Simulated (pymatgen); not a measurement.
# X-ray and neutron powder patterns of Ba₂RuH₆

Ba₂RuH₆ in the cubic space group Fm3̄m; a = 8.067 Å (computed by DFT). The two patterns below are simulations from the same structure, for X-rays of 0.1173 Å and neutrons of 1.594 Å (without magnetic scattering). The axis d doesn’t depend on the wavelength, so lines of the same planes stand at the same place.

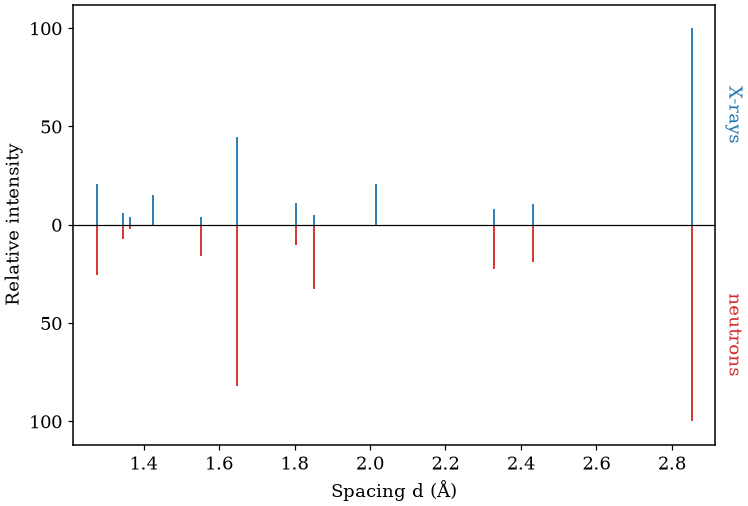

(220), at d = 2.852 Å, is the strongest line with both in the range shown. (422) goes from 45 % with X-rays to 82 % with neutrons. X-rays scatter from electrons, so Ba with 56 of them outweighs H with 1, and the atoms' scattering falls off towards small d. Neutrons scatter from nuclei, without such a fall-off, and with scattering lengths that have nothing to do with the number of electrons: 5.1 fm for Ba, 7.0 fm for Ru and −3.7 fm for H. The negative sign of H means a phase opposite to that of the other nuclei. The X-ray pattern was computed with B factors of 0.2 to 0.4 Å², the neutron pattern with B factors of 0.6 to 1.4 Å². Both patterns are scaled to their strongest line in the range shown; lines under about 2 % are missing. The structure is taken as given: this run doesn't tell whether it is the form that the compound takes at room conditions.

Wall times of the underlying runs (pymatgen, Ba2H6Ru), all on 1 thread of Arm Neoverse V2, shared host:

| run | wall time |
| --- | --- |
| X-ray powder pattern | 1.6 s |
| neutron powder pattern | 1.6 s |
